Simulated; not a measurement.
System: GaSe (layers cut from the bulk crystal).

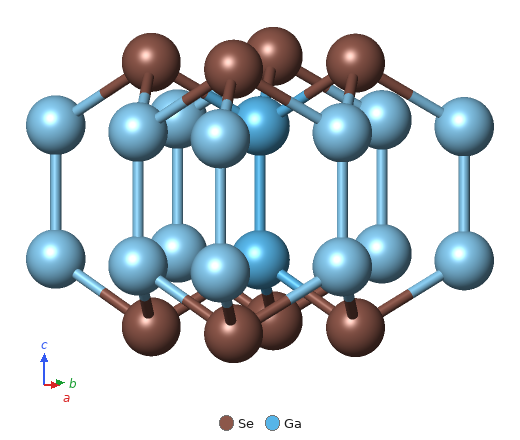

The structure (selenium brown, gallium blue). Some periodic images of atoms are drawn too.

The cell holds 4 atoms: 2 Se and 2 Ga. Cell: a = 3.710 Å, b = 3.710 Å, c = 32.800 Å, α = 90.0°, β = 90.0°, γ = 120.0°. It derives from GaSe. Vacuum lies along c.

```xyz
4
Lattice="3.7103 0.0000 0.0000 -1.8551 3.2132 0.0000 0.0000 0.0000 32.8000" Properties=species:S:1:pos:R:3
Se    0.0000    0.0000   14.0108
Ga    0.0000    2.1421   15.1915
Ga    0.0000    2.1421   17.6086
Se    0.0000    0.0000   18.7892
```

The structure was relaxed with PBEsol-D3(BJ). The runs that relaxed it are not among those shown.

Gaps computed with an electronic-structure code without a self-energy: PBEsol 2.29 eV and PBEsol+SOC 2.27 eV.

Question: What gap should G0W0 on PBEsol give (6×6×1 mesh, 520 empty bands, screening to 70 eV, PAW set soft_1 files)?

About 3.60 eV: on its mesh the run moves the gap from 2.30 eV by +1.30 eV. A band edge moves to another state on the way. Bands and cutoff are finite, so the gap is not at the basis limit. The miss can reach some tenths of an eV and take either sign; the mesh is an error of its own. The mesh in the plane is coarse for a sheet; gap and any exciton binding can still move on denser ones. The many-body steps are scalar-relativistic: spin-orbit coupling is not in them.

Wall times in the study that this comes from, which may hold more runs than are used here (GaSe, 4 to 12 atoms, cutoff 420 eV), all on 1 × NVIDIA H100 80GB HBM3 (shared by up to 6 runs) with 3 threads of AMD EPYC 7R13 (Zen 3), shared host:

| run | level | k-mesh | empty bands | screening cutoff | frequencies | runs | wall time |
| --- | --- | --- | --- | --- | --- | --- | --- |
| SCF and bands | PBEsol | 6×6×1 | – | – | – | 3 | 10 to 15 s each |
| SCF | PBEsol | 9×9×1 | – | – | – | 3 | 8.3 to 17 s each |
| G0W0 | PBEsol | 6×6×1 | 207 to 1008 | 38 eV to 70 eV | contour deformation | 6 | 19 s to 2.2 min each |
| SCF and bands | HSE06 | 6×6×1 | – | – | – | 3 | 32 s to 2.8 min each |
| SCF and bands | PBEsol, spin-orbit | 6×6×1 | – | – | – | 3 | 5.9 to 18 s each |

[Paths, hosts, dates, memory and timing lines, banners, echoed tables and standing remarks are left out of the program output.]

[Logs are printed without paths, hosts, clocks, repeated set-up lines and the standing remarks that a program may print on its own settings, such as how far it seeks lower states.]

[Runs of the session that timed out or met a known fault of the program may be left out.]

[Cells called generated may have been cut or substituted from an entry of the Crystallography Open Database or the Materials Project.]

[Hosts, paths, dates, database ids (printed as entryN), source tags and the programs' standing remarks are cut or masked in the printed files.]
